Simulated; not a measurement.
## V_Mg-Te_S (−2) in a 56-atom cell of MgSc2S4 (Fd-3m)

One charge state (−2) of a complex in MgSc2S4 (Fd-3m), run in a cell of 56 host atoms with 1 site emptied and Te put on another atom's site.

Calculated with an electronic-structure code; plane-wave PAW DFT, PBEsol; relaxation and single points of a defect supercell at fixed charge in a uniform background.

### Step 1. The starting structure

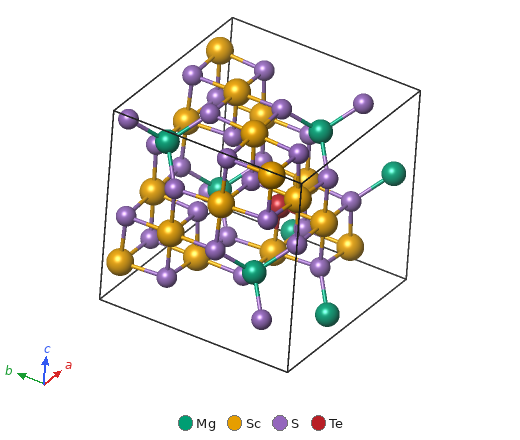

Start, viewed from a free direction; magnesium teal, scandium orange, sulfur purple, tellurium red.

The cell holds 55 atoms: 7 Mg, 16 Sc, 31 S and 1 Te. Cell: a = 10.581 Å, b = 10.581 Å, c = 10.581 Å, α = 90.0°, β = 90.0°, γ = 90.0°. It derives from MgSc2S4 (space group Fd-3m). Nearest the centre at fractional (0.317, 0.683, 0.683): Te25 at 1.22 Å, S53 at 3.07 Å, S41 at 3.07 Å, S37 at 3.07 Å, Sc17 at 3.38 Å, Sc11 at 3.38 Å, Sc12 at 3.38 Å, S29 at 3.91 Å. The cell carries charge −2.

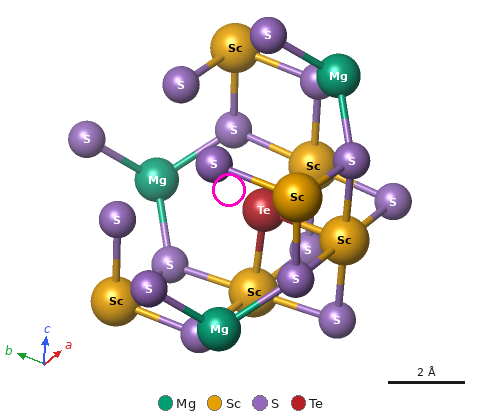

The atoms within 5 Å of the centre. A ring marks the centre wherever it is empty.

The host's dielectric constants go in as inputs: 6.61 for the electrons alone, 15.67 with the ions, from a response run on this crystal (DFPT, PBEsol) at that run's own cell.

The cell's shortest repeat is 10.6 Å.

### Step 2. Geometry, PBEsol

Random displacements of about 0.05 Å break the site symmetry at the start, so that the relaxation can reach a distorted minimum if there is one. Forces are taken at one point at (¼, ¼, ¼). The cell holds 2 electrons more than the neutral one, with a uniform background that keeps it neutral on the whole.

Contents of qm2.relax/input.yaml:

```yaml
crystal:
  lattice:
    - [10.58071308, 0.0, 0.0]
    - [0.0, 10.58071308, 0.0]
    - [0.0, 0.0, 10.58071308]
  atoms:
    - { symbol: Mg, position: [0.0, 0.0, 0.0] }
    - { symbol: Mg, position: [0.0, 0.5, 0.5] }
    - { symbol: Mg, position: [0.5, 0.0, 0.5] }
    - { symbol: Mg, position: [0.5, 0.5, 0.0] }
    - { symbol: Mg, position: [0.25, 0.25, 0.25] }
    - { symbol: Mg, position: [0.75, 0.25, 0.75] }
    - { symbol: Mg, position: [0.75, 0.75, 0.25] }
    - { symbol: Sc, position: [0.125, 0.125, 0.625] }
    - { symbol: Sc, position: [0.125, 0.625, 0.125] }
    - { symbol: Sc, position: [0.625, 0.125, 0.125] }
    - { symbol: Sc, position: [0.625, 0.625, 0.625] }
    - { symbol: Sc, position: [0.375, 0.375, 0.625] }
    - { symbol: Sc, position: [0.375, 0.875, 0.125] }
    - { symbol: Sc, position: [0.875, 0.375, 0.125] }
    - { symbol: Sc, position: [0.875, 0.875, 0.625] }
    - { symbol: Sc, position: [0.375, 0.125, 0.875] }
    - { symbol: Sc, position: [0.375, 0.625, 0.375] }
    - { symbol: Sc, position: [0.875, 0.125, 0.375] }
    - { symbol: Sc, position: [0.875, 0.625, 0.875] }
    - { symbol: Sc, position: [0.125, 0.375, 0.875] }
    - { symbol: Sc, position: [0.125, 0.875, 0.375] }
    - { symbol: Sc, position: [0.625, 0.375, 0.375] }
    - { symbol: Sc, position: [0.625, 0.875, 0.875] }
    - { symbol: S, position: [0.38308278, 0.11691722, 0.11691722] }
    - { symbol: Te, position: [0.38308278, 0.61691722, 0.61691722] }
    - { symbol: S, position: [0.88308278, 0.11691722, 0.61691722] }
    - { symbol: S, position: [0.88308278, 0.61691722, 0.11691722] }
    - { symbol: S, position: [0.36691722, 0.36691722, 0.86691722] }
    - { symbol: S, position: [0.36691722, 0.86691722, 0.36691722] }
    - { symbol: S, position: [0.86691722, 0.36691722, 0.36691722] }
    - { symbol: S, position: [0.86691722, 0.86691722, 0.86691722] }
    - { symbol: S, position: [0.36691722, 0.13308278, 0.63308278] }
    - { symbol: S, position: [0.36691722, 0.63308278, 0.13308278] }
    - { symbol: S, position: [0.86691722, 0.13308278, 0.13308278] }
    - { symbol: S, position: [0.86691722, 0.63308278, 0.63308278] }
    - { symbol: S, position: [0.11691722, 0.11691722, 0.38308278] }
    - { symbol: S, position: [0.11691722, 0.61691722, 0.88308278] }
    - { symbol: S, position: [0.61691722, 0.11691722, 0.88308278] }
    - { symbol: S, position: [0.61691722, 0.61691722, 0.38308278] }
    - { symbol: S, position: [0.38308278, 0.38308278, 0.38308278] }
    - { symbol: S, position: [0.38308278, 0.88308278, 0.88308278] }
    - { symbol: S, position: [0.88308278, 0.38308278, 0.88308278] }
    - { symbol: S, position: [0.88308278, 0.88308278, 0.38308278] }
    - { symbol: S, position: [0.13308278, 0.36691722, 0.63308278] }
    - { symbol: S, position: [0.13308278, 0.86691722, 0.13308278] }
    - { symbol: S, position: [0.63308278, 0.36691722, 0.13308278] }
    - { symbol: S, position: [0.63308278, 0.86691722, 0.63308278] }
    - { symbol: S, position: [0.13308278, 0.13308278, 0.86691722] }
    - { symbol: S, position: [0.13308278, 0.63308278, 0.36691722] }
    - { symbol: S, position: [0.63308278, 0.13308278, 0.36691722] }
    - { symbol: S, position: [0.63308278, 0.63308278, 0.86691722] }
    - { symbol: S, position: [0.11691722, 0.38308278, 0.11691722] }
    - { symbol: S, position: [0.11691722, 0.88308278, 0.61691722] }
    - { symbol: S, position: [0.61691722, 0.38308278, 0.61691722] }
    - { symbol: S, position: [0.61691722, 0.88308278, 0.11691722] }
  host:
    repeats: [1, 1, 1]
    atoms:
      - { symbol: Mg, position: [0.0, 0.0, 0.0] }
      - { symbol: Mg, position: [0.0, 0.5, 0.5] }
      # ... 54 more atoms of the perfect host
total_charge: -2
basis:
  ecutwfc: 420
  xc_grid: 2
hamiltonian:
  xc: pbesol
kpoints:
  mp_grid: { grid: [1, 1, 1], shift: [0.25, 0.25, 0.25] }
scf:
  occupations: { method: fixed }
  max_iter: 80
output:
  forces: true
  charged_corrections:
    epsilon: 6.61
    static_epsilon: 15.67
    defect_position: [0.316541, 0.683459, 0.683459]
relax:
  f_tol: 0.02
  max_steps: 80
  random_displacement: { amplitude: 0.05, seed: 4462 }
checkpoint:
  write: "../qm2.relax.run"
  compress: false
  write_wavefunctions: true
  write_every: 100000
```

Started as:

```sh
dft run input.yaml --threads 4 --pin off --max-ram 14131MiB --backend cpu --events-out ev --progress --plain --runs-dir out
```

Numbers of over 12 decimals in the logs are rounded to 6 here.

The program printed:

```text
[... repeated set-up lines and file paths are left out, and long positions are rounded to six places ...]
Engine: dft, x86_64-unknown-linux-gnu
Pseudopotentials: kind: paw
Pseudopotential: Mg, paw, valence charge 10, recommended cutoff 420 eV (normal), Mg.paw
Pseudopotential: Sc, paw, valence charge 11, recommended cutoff 420 eV (normal), Sc.paw
Pseudopotential: S, paw, valence charge 6, recommended cutoff 420 eV (normal), S.paw
Pseudopotential: Te, paw, valence charge 16, recommended cutoff 420 eV (normal), Te.paw
Functional definition: PBEsol
  exchange = pbesol_x
  correlation = pbesol_c
Crystal: 55 atoms, lattice volume = 1184.527 Å³
Basis set: ecut = 420 eV, 23031 PW (Γ), exchange–correlation on 144×144×144 points (8 copies of the dense FFT grid, shifted against one another)
Bands: 280, of which v1, the nominal top of the filled ones, is band 225 counted from 1 (224 counted from 0)
Symmetry: 1 space group operations
k-points: 1
Non-local potential: Mg, projectors of the file, l = 0: 3, l = 1: 2, l = 2: 1
Non-local potential: Sc, projectors of the file, l = 0: 3, l = 1: 2, l = 2: 3, l = 3: 1
Non-local potential: S, projectors of the file, l = 0: 2, l = 1: 2, l = 2: 2
Non-local potential: Te, projectors of the file, l = 0: 2, l = 1: 2, l = 2: 2, l = 3: 2
PAW form: soft (Blöchl's): semilocal exchange-correlation on the pseudo side does not see the compensation charge
PAW frozen core: Mg, regenerated for the run's functional, and the local potential with it (the file was generated under x = pbe(κ = 0.804, μ = 0.219515), c = pbe(β = 0.066725))
PAW frozen core: Sc, regenerated for the run's functional, and the local potential with it (the file was generated under x = pbe(κ = 0.804, μ = 0.219515), c = pbe(β = 0.066725))
PAW frozen core: S, regenerated for the run's functional, and the local potential with it (the file was generated under x = pbe(κ = 0.804, μ = 0.219515), c = pbe(β = 0.066725))
PAW frozen core: Te, regenerated for the run's functional, and the local potential with it (the file was generated under x = pbe(κ = 0.804, μ = 0.219515), c = pbe(β = 0.066725))
PAW one-centre angular grid: Mg, 110 points (default); XC on 64 Gauss nodes
PAW one-centre angular grid: Sc, 590 points (default); XC on 64 Gauss nodes
PAW one-centre angular grid: S, 110 points (default); XC on 64 Gauss nodes
PAW one-centre angular grid: Te, 590 points (default); XC on 64 Gauss nodes
Initial density: superposition of atomic densities (neutral atoms scaled as one to the charged cell's electrons: chi_scale 0, normalization atom), corrected by the library's trained network
Initial wavefunctions: pseudopotential atomic-orbital guess
Functional: x = pbesol(κ = 0.804, μ = 0.123457), c = pbesol(β = 0.046)
SCF iter   1: F=—  HF=-81582.170933 eV  |F-HF|=—  |Δ(HF+E_count)|=         —  Δρ=9.37e-3  dr2=1.30e0  ethr=1.77e-3  ⟨swp⟩=4.0  Hψ=752  notcnv=0  defer=50
preconditioner: auto → Resta (q_TF=auto, 2.322 Å⁻¹)  ε∞=6.0  [insulator: Δε(μ)=1.728 eV  Ē_g=7.695 eV  n_scr=250 (ndim 8)  ℏωp=17.3 eV  f_vac=0.027  ε∞_Penn≈6.0]
SCF iter   2: F=—  HF=-81581.783341 eV  |F-HF|=—  |Δ(HF+E_count)|=   3.88e-1  Δρ=3.91e-3  dr2=2.41e-1  ethr=2.88e-4  ⟨swp⟩=2.0  Hψ=475  notcnv=0  defer=52
SCF iter   3: F=—  HF=-81581.715031 eV  |F-HF|=—  |Δ(HF+E_count)|=   6.83e-2  Δρ=1.25e-3  dr2=3.32e-2  ethr=5.36e-5  ⟨swp⟩=3.0  Hψ=436  notcnv=0  defer=53
SCF iter   4: F=—  HF=-81581.707937 eV  |F-HF|=—  |Δ(HF+E_count)|=   7.09e-3  Δρ=4.16e-4  dr2=3.41e-3  ethr=7.39e-6  ⟨swp⟩=2.0  Hψ=321  notcnv=0  defer=53
SCF iter   5: F=—  HF=-81581.709315 eV  |F-HF|=—  |Δ(HF+E_count)|=   1.38e-3  Δρ=1.35e-4  dr2=3.86e-4  ethr=7.58e-7  ⟨swp⟩=2.0  Hψ=463  notcnv=0  defer=53
SCF iter   6: F=—  HF=-81581.709558 eV  |F-HF|=—  |Δ(HF+E_count)|=   2.43e-4  Δρ=6.02e-5  dr2=8.29e-5  ethr=8.57e-8  ⟨swp⟩=2.0  Hψ=449  notcnv=0  defer=53
SCF iter   7: F=—  HF=-81581.709588 eV  |F-HF|=—  |Δ(HF+E_count)|=   3.03e-5  Δρ=2.54e-5  dr2=1.42e-5  ethr=1.84e-8  ⟨swp⟩=2.0  Hψ=449  notcnv=0  defer=53
SCF iter   8: F=-81581.709596 eV  HF=-81581.709595 eV  |F-HF|=1.13e-6  |Δ(HF+E_count)|=   6.48e-6  Δρ=7.37e-6  dr2=1.03e-6  ethr=2.22e-9  ⟨swp⟩=4.0  Hψ=903  notcnv=0
SCF 1 converged in 8 iterations: F = -81581.709596 eV  dr2 = 1.03e-6
  greatest PAW one-centre occupation: 1.000 electrons in one spin orbital (limit 2), on the Mg atom at site 4 (counted from 0), in its partial waves of l = 0
relax step   1: F+E_penalty+E_count = -81581.70959564 eV  Δ(F+E_penalty+E_count) = +0.000e0 eV  max|allowed force component| = 2.465e0 eV/Å  Δτ_max = 0.0000 Å  (8 SCF iters, dr2 threshold 1.00e-5 eV, accepted)
[... the SCF cycles and remarks between the steps are left out from here to the last step ...]
relax step   2: F+E_penalty+E_count = -81583.09360865 eV  Δ(F+E_penalty+E_count) = -1.384e0 eV  max|allowed force component| = 7.232e-1 eV/Å  Δτ_max = 0.1949 Å  (5 SCF iters, dr2 threshold 1.00e-4 eV, accepted)
relax step   3: F+E_penalty+E_count = -81583.45943972 eV  Δ(F+E_penalty+E_count) = -3.658e-1 eV  max|allowed force component| = 2.329e-1 eV/Å  Δτ_max = 0.2000 Å  (6 SCF iters, dr2 threshold 3.27e-5 eV, accepted)
relax step   4: F+E_penalty+E_count = -81583.51882341 eV  Δ(F+E_penalty+E_count) = -5.938e-2 eV  max|allowed force component| = 4.368e-2 eV/Å  Δτ_max = 0.0491 Å  (6 SCF iters, dr2 threshold 4.67e-6 eV, accepted)
SCF iter   1: F=—  HF=-81583.520633 eV  |F-HF|=—  |Δ(HF+E_count)|=         —  Δρ=5.34e-4  dr2=2.22e-3  ethr=7.92e-6  ⟨swp⟩=5.0  Hψ=518  notcnv=0  defer=53
SCF iter   2: F=—  HF=-81583.520447 eV  |F-HF|=—  |Δ(HF+E_count)|=   1.86e-4  Δρ=2.80e-4  dr2=5.30e-4  ethr=4.93e-7  ⟨swp⟩=2.0  Hψ=481  notcnv=0  defer=52
SCF iter   3: F=—  HF=-81583.520454 eV  |F-HF|=—  |Δ(HF+E_count)|=   7.04e-6  Δρ=5.56e-5  dr2=4.65e-5  ethr=1.18e-7  ⟨swp⟩=2.0  Hψ=412  notcnv=0  defer=50
SCF iter   4: F=—  HF=-81583.520169 eV  |F-HF|=—  |Δ(HF+E_count)|=   2.85e-4  Δρ=1.81e-5  dr2=7.58e-6  ethr=1.03e-8  ⟨swp⟩=2.0  Hψ=440  notcnv=0  defer=49
SCF iter   5: F=—  HF=-81583.520170 eV  |F-HF|=—  |Δ(HF+E_count)|=   6.20e-7  Δρ=5.90e-6  dr2=8.55e-7  ethr=1.68e-9  ⟨swp⟩=2.0  Hψ=440  notcnv=0  defer=49
SCF iter   6: F=—  HF=-81583.520170 eV  |F-HF|=—  |Δ(HF+E_count)|=   2.38e-7  Δρ=2.21e-6  dr2=1.04e-7  ethr=1.90e-10  ⟨swp⟩=2.0  Hψ=433  notcnv=0  defer=49
SCF iter   7: F=-81583.520170 eV  HF=-81583.520170 eV  |F-HF|=9.14e-9  |Δ(HF+E_count)|=   1.82e-8  Δρ=9.75e-7  dr2=2.14e-8  ethr=2.22e-11  ⟨swp⟩=4.0  Hψ=896  notcnv=0
SCF 5 converged in 7 iterations: F = -81583.520170 eV  dr2 = 2.14e-8
relax step   5: F+E_penalty+E_count = -81583.52017033 eV  Δ(F+E_penalty+E_count) = -1.347e-3 eV  max|allowed force component| = 1.931e-2 eV/Å  Δτ_max = 0.0142 Å  (7 SCF iters, accepted)
NSCF: frozen V_eff on 1 k-points
the band table was solved once a step of the walk had ended and its energy, with any forces and stress, was formed, with the checks that follow a solve (1195 applications of the Hamiltonian). They found nothing against the state; [...]
SCF converged after 7 iterations
Free energy (F): -81583.520170 eV
Harris-Foulkes:  -81583.520170 eV  (|F-HF|=9.14e-9)
Internal energy: -81583.520170 eV  (E = F + TS)
E sigma→0 (E₀):  -81583.520170 eV
Fermi energy:    6.196816 eV
--- Per-component energies (eV) ---
  E_band       = -5741.576282
  E_kinetic    = 8266.281161
  E_local      = -33445.530823  (includes V_loc(G=0)·N_el)
  E_nonlocal   = 2550.590295
  E_hartree    = 12322.715381
  E_xc         = -5013.555226
  E_vxc        = -5203.344876  (∫ρ·V_xc dr)
  E_paw        = -39563.120983  (= ΣΔE_a)
  E_vpaw       = -2555.001157  (= ΣTr[D̂ρ^β])
  E_aug_tail   = 0.000007  (compensation charges beyond the density's cutoff)
  E_ewald      = -26705.671662
  E_core_change = 4.771680  (= ΣΔE_core)
  E_smearing   = -0.000000  (= −TS)
  E_closure    = -0.000000  (closes the sum)
  E_deformation_potential = -26.972252  (in the stress; not in F)
  Σ components = -81583.520170   (vs F -81583.520170, Δ=0.00e0)
--- Forces (eV/Å), atoms counted from 1 ---
  atom   1  Mg    -0.00295891     0.01345161     0.01088842
  atom   2  Mg    -0.00346711    -0.00389693    -0.00793801
  [... 8 atoms left out ...]
  atom  11  Sc    -0.00945928     0.00151258    -0.00002582
  atom  12  Sc     0.00309542    -0.01493540    -0.00907662
  [... 4 atoms left out ...]
  atom  17  Sc    -0.00165459    -0.01161074    -0.01339750
  [... 7 atoms left out ...]
  atom  25  Te    -0.01600718    -0.01373205    -0.00871630
  [... 3 atoms left out ...]
  atom  29  S      0.00154926    -0.00158002     0.00302940
  [... 7 atoms left out ...]
  atom  37  S      0.01509484     0.00180183    -0.00779674
  [... 3 atoms left out ...]
  atom  41  S      0.00716696     0.01931351     0.01641133
  [... 2 atoms left out ...]
  atom  44  S     -0.00261213    -0.00148887    -0.00172630
  [... 2 atoms left out ...]
  atom  47  S     -0.00172325    -0.00589595    -0.00286841
  [... 5 atoms left out ...]
  atom  53  S      0.01101248    -0.00412605     0.00136816
  [... 2 atoms left out ...]
  max |Σ_I F_I| component: 3.43e-5 eV/Å
--- Charged-cell corrections in eV (Makov–Payne, q = -2.000 e, ε = 15.670) ---
  F (periodic)     = -81583.520170  (uncorrected; the corrections below are reported, never added to it)
  E_corr1          = +0.492836  (monopole, q²α_M/2εL)
  F Makov-Payne    = -81583.027334  (F + E_corr1; no measured alignment; for a localised charge, not one spread in a band: unchecked)
  no potential alignment in this run, which stands beside a crystal: run the host's input off dft write-host-input, and read the two finished runs by dft place-levels (neither reads a slab, a wire or a sheet, whose cell leaves a vacuum)
--- Band table (eV) ---
  k-point 0: bands = ["-68.5668", "-68.5667", "-68.5660", "-68.5659", [... 272 left out ...] "10.0194", "10.0298", "10.0703", "10.1283"]
--- Relaxed structure (5 steps of the walk, 5 accepted, 0 SCFs on fresh bases) ---
  F+E_penalty+E_count = -81583.52017033 eV   max|allowed force component| = 1.931e-2 eV/Å
  atoms:
    - { symbol: Mg, position: [0.001801, -0.002586, -0.002433] }
    - { symbol: Mg, position: [0.005334, 0.501020, 0.501355] }
    [... 8 atoms left out ...]
    - { symbol: Sc, position: [0.627913, 0.626008, 0.626045] }
    - { symbol: Sc, position: [0.373993, 0.374614, 0.627125] }
    [... 4 atoms left out ...]
    - { symbol: Sc, position: [0.374088, 0.626957, 0.374622] }
    [... 7 atoms left out ...]
    - { symbol: Te, position: [0.361513, 0.641251, 0.641197] }
    [... 3 atoms left out ...]
    - { symbol: S, position: [0.367364, 0.868755, 0.360130] }
    [... 7 atoms left out ...]
    - { symbol: S, position: [0.116974, 0.614430, 0.884032] }
    [... 3 atoms left out ...]
    - { symbol: S, position: [0.384699, 0.881672, 0.881875] }
    [... 2 atoms left out ...]
    - { symbol: S, position: [0.131580, 0.362234, 0.633161] }
    [... 2 atoms left out ...]
    - { symbol: S, position: [0.639161, 0.868828, 0.632292] }
    [... 5 atoms left out ...]
    - { symbol: S, position: [0.117079, 0.883827, 0.614603] }
    [... 2 atoms left out ...]
```

Run time: 2.5 min. Hardware: 4 threads of AMD EPYC 7571, shared host; peak memory 2.2 GiB.

The steps of the relaxation:

| step | energy less that of the first step (eV) | largest force component (eV/Å) |
| --- | --- | --- |
| 1 | 0.0000 | 2.4645 |
| 2 | -1.3840 | 0.7232 |
| 3 | -1.7498 | 0.2329 |
| 4 | -1.8092 | 0.0437 |
| 5 | -1.8106 | 0.0193 |

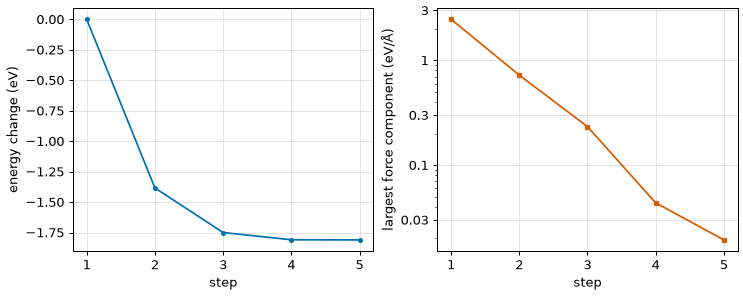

Energy and largest force along the relaxation.

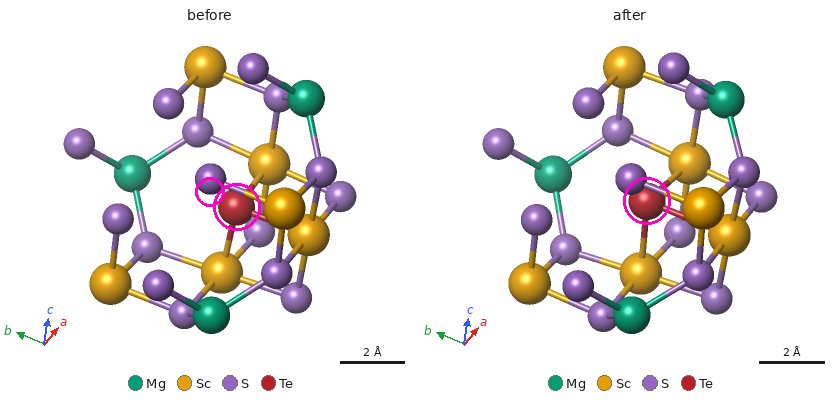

Before and after: the atoms that start within 5 Å of the centre. Te25, which moves most, is ringed if it is among them. A ring with no atom in it marks the empty centre.

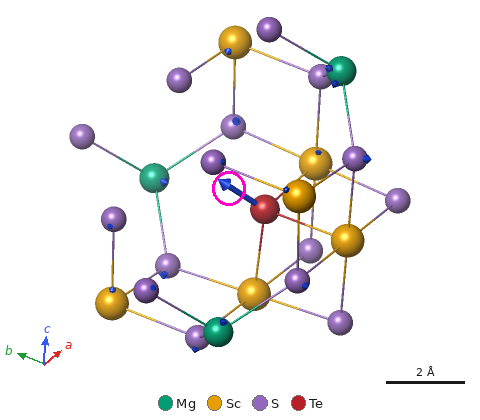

Displacements in the relaxation from the typed sites near the centre, exaggerated; the longest in the cell stands for 0.43 Å. A ring marks the centre wherever it is empty.

The atoms that moved most (Å, from the sites as typed, ahead of the random displacement):

| atom | dx | dy | dz | length |
| --- | --- | --- | --- | --- |
| Te25 | -0.228 | 0.259 | 0.257 | 0.430 |
| Sc16 | -0.011 | -0.094 | -0.006 | 0.095 |
| Sc13 | -0.012 | -0.005 | -0.093 | 0.094 |
| Sc15 | 0.089 | 0.001 | 0.006 | 0.089 |
| Sc19 | 0.088 | 0.005 | -0.001 | 0.088 |
| S29 | 0.005 | 0.021 | -0.072 | 0.075 |
| S28 | 0.005 | -0.071 | 0.022 | 0.075 |
| Sc8 | 0.005 | -0.072 | 0.001 | 0.072 |

The largest force component ends at 0.0193 eV/Å, within the tolerance of 0.02 eV/Å. The energy fell by 1.81 eV, counted from the randomly displaced start.

Neighbours of the ideal centre at the end:

| atom | distance (Å) |
| --- | --- |
| Te25 | 0.791 |
| S41 | 3.054 |
| S53 | 3.079 |
| S37 | 3.082 |
| Sc12 | 3.377 |
| Sc17 | 3.377 |
| Sc11 | 3.405 |
| S49 | 3.957 |
| S44 | 3.958 |
| S51 | 3.973 |
| S47 | 3.974 |
| S29 | 3.980 |
| S28 | 3.982 |

(Continued in part 2 of 2.)

[Logs are printed without paths, hosts, clocks, repeated set-up lines and the standing remarks that a program may print on its own settings, such as how far it seeks lower states.]

[Hosts, paths, dates, database ids (printed as entryN), source tags and the programs' standing remarks are cut or masked in the printed files.]

[A defect's name tells the site on which it was built; relaxed atoms can leave that site.]

[For some hosts the program warned that the k-mesh of the response run may be too coarse for force constants and the static dielectric constant; such warnings are not shown here.]
